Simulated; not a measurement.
# GaCuSe2 (I-42d): G0W0 on DFT+U starts, part 2 of 2

How do the start's gap and the G0W0 gap of GaCuSe2 (I-42d) follow the U on Cu d?

G0W0 on a series of starts, plane waves, PAW. Known limits of the many-body steps: not at the basis limit; mesh may overstate the screening; d shell near the gap, gap tends to lie low; no spin-orbit coupling; coarse k mesh.

So far. Step 2 (Start PBE): The gap on the mesh goes from 0.23 eV to 0.69 eV, a correction of +0.46 eV. Between the two edge states, bare exchange in place of the xc potential would open the gap by 8.64 eV, and correlation takes back 8.18 eV. Step 3 (Start PBE+U(Cu-d,2)): Against the run with 4×4×4 mesh, 726 empty bands, screening to 150 eV, PAW set soft_1 files on PBE, the gap moves by +0.22 eV, while the start moved by +0.24 eV.

In doubt: one-shot GW on d or f shells is unsure, so the values of those runs are not to be relied on.

### 4. Start PBE+U(Cu-d,3)

Level of this step: G0W0 on PBE+U, plane waves, PAW; PAW set soft_1.

The input, input.yaml:

```yaml
crystal:
  lattice:
    - [-2.80955, 2.80955, 5.513]
    - [2.80955, -2.80955, 5.513]
    - [2.80955, 2.80955, -5.513]
  atoms:
    - { symbol: Ga, position: [0.5, 0.5, 0.0] }
    - { symbol: Ga, position: [0.25, 0.75, 0.5] }
    - { symbol: Cu, position: [0.0, 0.0, 0.0] }
    - { symbol: Cu, position: [0.75, 0.25, 0.5] }
    - { symbol: Se, position: [0.375, 0.37562, 0.50062] }
    - { symbol: Se, position: [0.62438, 0.125, 0.99938] }
    - { symbol: Se, position: [0.875, 0.87438, 0.49938] }
    - { symbol: Se, position: [0.12562, 0.625, 0.00062] }
kpoints:
  mp_grid: { grid: [4, 4, 4] }
hamiltonian:
  xc: pbe
  hubbard:
    projectors: ortho-atomic
    sites: [{ species: Cu, l: d, u_eff: 3.0 }]
  pseudopotentials: { kind: paw, paw: { folder: soft_1 } }
scf:
  occupations: { method: fixed }
gw:
  n_empty_bands: 726
  ecut_chi: 150.0
  qp_bands: [v2, c2]
  qp_kpoints: band_edges
  screening: { model: contour_deformation }
```

Command:

```
$ dft run input.yaml --threads 2 --pin off --max-ram 92160MiB --backend cuda --events-out ev --progress --plain --runs-dir out --devices 1 --max-vram 13GiB
```

Numbers of over 12 decimals in the logs are rounded to 6 here.

The log of the run:

```text
GPUs: using 1 of 1 available (devices: 1).
[...]
GPU FFT provider: cuFFT
GPU libraries: cuBLAS 13.8.2, cuFFT 12.4.0, cuSOLVER 12.3.4
Crystal: 8 atoms, lattice volume = 174.069 Å³
Basis set: ecut = 420 eV, 3451 PW (Γ)
Bands: 77, of which v1, the nominal top of the filled ones, is band 64 counted from 1 (63 counted from 0)
Symmetry: 8 space group operations
[...]
k-points: 13 of 64 (time reversal used)
[...]
1    66     10.7354   -11.1357    -3.7004   -15.0095  0.7451    10.9109    10.9088  root
[...]
12    63      7.1361   -28.9629     4.3868   -24.3504  0.6959     6.9064     6.9104  root
    12    64      7.1361   -28.9629     4.3868   -24.3504  0.6959     6.9064     6.9104  root
    12    65     10.3628   -12.6921    -3.3861   -16.2827  0.7430    10.5702    10.5672  root
    12    66     10.3628   -12.6921    -3.3861   -16.2827  0.7430    10.5702    10.5672  root
[key lines of the parts left out:]
SCF converged after 11 iterations
Free energy (F): -42696.077990 eV
Fermi energy:    8.199410 eV
```

The job ended after 98 s (1 × NVIDIA H100 80GB HBM3 (shared by 6 runs) with 2 threads of AMD EPYC 7R13 (Zen 3), shared host; peak memory 3.3 GiB).

Numbers from this step:

```yaml
bands_summed: 790
rpa_eps_infinity_on_this_mesh_eigenvalues: 14.52, 14.52, 19.11
plane_waves_in_the_screening_matrix: 727
g0w0_gap_on_the_mesh: 1.020 eV
k_of_the_valence_top: 0, 0, 0
k_of_the_conduction_bottom: 0, 0, 0
starting_gap_on_the_mesh: 0.5750 eV
least_direct_g0w0_gap_on_the_computed_points: 1.020 eV
```

Against the run with 4×4×4 mesh, 726 empty bands, screening to 150 eV, PAW set soft_1 files on PBE+U(Cu-d,2), the gap moves by +0.11 eV, while the start moved by +0.10 eV.

### 5. Start PBE+U(Cu-d,6)

input.yaml: that of step 4 with these lines changed.

```diff
@@ -20,3 +20,3 @@
     projectors: ortho-atomic
-    sites: [{ species: Cu, l: d, u_eff: 3.0 }]
+    sites: [{ species: Cu, l: d, u_eff: 6.0 }]
   pseudopotentials: { kind: paw, paw: { folder: soft_1 } }
```

The log of the run:

```text
GPUs: using 1 of 1 available (devices: 1).
[...]
GPU FFT provider: cuFFT
GPU libraries: cuBLAS 13.8.2, cuFFT 12.4.0, cuSOLVER 12.3.4
Crystal: 8 atoms, lattice volume = 174.069 Å³
Basis set: ecut = 420 eV, 3451 PW (Γ)
Bands: 77, of which v1, the nominal top of the filled ones, is band 64 counted from 1 (63 counted from 0)
Symmetry: 8 space group operations
[...]
k-points: 13 of 64 (time reversal used)
[...]
1    66     10.7118   -10.7139    -3.7740   -14.7065  0.7636    10.9324    10.9304  root
[...]
12    63      6.8328   -24.0503     3.1837   -20.5486  0.7311     6.5099     6.5149  root
    12    64      6.8328   -24.0503     3.1837   -20.5486  0.7311     6.5099     6.5149  root
    12    65     10.3222   -12.0407    -3.5164   -15.8127  0.7622    10.5806    10.5779  root
    12    66     10.3222   -12.0407    -3.5164   -15.8127  0.7622    10.5806    10.5779  root
[key lines of the parts left out:]
SCF converged after 12 iterations
Free energy (F): -42695.756787 eV
Fermi energy:    7.964343 eV
```

Wall time 2.3 min (1 × NVIDIA H100 80GB HBM3 (shared by 6 runs) with 2 threads); peak memory 3.3 GiB; 3.2 min of CPU time.

This step gave:

| Property | Result |
| --- | --- |
| bands summed | 790 |
| RPA ε∞ on this mesh (eigenvalues) | 10.72, 10.72, 12.24 |
| plane waves in the screening matrix | 727 |
| G0W0 gap on the mesh | 1.320 eV |
| k of the valence top | 0, 0, 0 |
| k of the conduction bottom | 0, 0, 0 |
| starting gap on the mesh | 0.8140 eV |
| least direct G0W0 gap on the computed points | 1.320 eV |

Against the run with 4×4×4 mesh, 726 empty bands, screening to 150 eV, PAW set soft_1 files on PBE+U(Cu-d,3), the gap moves by +0.30 eV, while the start moved by +0.24 eV.

### 6. The series

All with 4×4×4 mesh, 726 empty bands, screening to 150 eV, PAW set soft_1 files. Times are wall times on 1 × NVIDIA H100 80GB HBM3 (shared by 6 runs) with 2 threads of AMD EPYC 7R13 (Zen 3), shared host, good to a factor of about two.

| U on Cu d (eV) | starting gap (eV) | G0W0 gap (eV) | shift (eV) | mean RPA ε∞ | time |
| --- | --- | --- | --- | --- | --- |
| 0 | 0.23 | 0.69 | +0.46 | 75.82 | 1.8 min |
| 2 | 0.47 | 0.91 | +0.44 | 20.79 | 1.7 min |
| 3 | 0.58 | 1.02 | +0.45 | 16.05 | 98 s |
| 6 | 0.81 | 1.32 | +0.51 | 11.22 | 2.3 min |

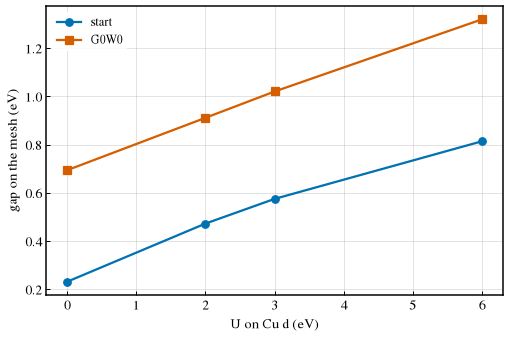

Starting and G0W0 gaps against the U on Cu d.

### 7. Results

```yaml
pbe: start 0.23 eV, G0W0 0.69 eV
pbe_u_cu_d_2: start 0.47 eV, G0W0 0.91 eV
pbe_u_cu_d_3: start 0.58 eV, G0W0 1.02 eV
pbe_u_cu_d_6: start 0.81 eV, G0W0 1.32 eV
known_limits: not at the basis limit; mesh may overstate the screening; d shell near the gap, gap tends to lie low; no spin-orbit coupling; coarse k mesh
```

What this shows: From 0 to 6 eV the starting gap changes by +0.58 eV and the G0W0 gap by +0.63 eV, while the mean ε∞ goes from 75.82 to 11.22. The correction stays positive over the whole series, so no start here reproduces itself. Against experiment, by G0W0@PBE: the gap of 0.69 eV lies −1.03 eV from the measured 1.72 eV (transport, 2018); the gap of 0.69 eV lies −1.01 eV from the measured 1.7 eV (transport, 2018). The fundamental gap at the top of the series is 1.32 eV. These are gaps on a coarse mesh. The calculation has static nuclei and no excitons; a measured gap holds zero-point and thermal motion, which mostly lowers it. Bands and cutoff are finite, so the gap is not at the basis limit. The miss can reach some tenths of an eV and take either sign; the mesh is an error of its own. The 4×4×4 mesh is coarse for this cell (its supercell is 27 Å along the shortest edge). The RPA ε∞ on it, from the PBE start, is 45.69 and 136.09; such meshes misread the long-range screening, most where the gap is narrow. For the PBE start: The RPA ε∞ on this mesh reaches over 25; with a narrow direct gap a coarse mesh can overstate it, and the correction is then too small. A d shell, filled or nearly so, lies near the gap. One-shot GW converges very slowly in bands there, not always from below, and on a semilocal start the gap tends to come out low; starts rich in exact exchange can overshoot instead. The many-body steps are scalar-relativistic: spin-orbit coupling is not in them.

[Paths, hosts, dates, memory and timing lines, banners, echoed tables and standing remarks are left out of the program output.]

[Logs are printed without paths, hosts, clocks, repeated set-up lines and the standing remarks that a program may print on its own settings, such as how far it seeks lower states.]

[Runs of the session that timed out or met a known fault of the program may be left out.]

[Cells called generated may have been cut or substituted from an entry of the Crystallography Open Database or the Materials Project.]

[Hosts, paths, dates, database ids (printed as entryN), source tags and the programs' standing remarks are cut or masked in the printed files.]
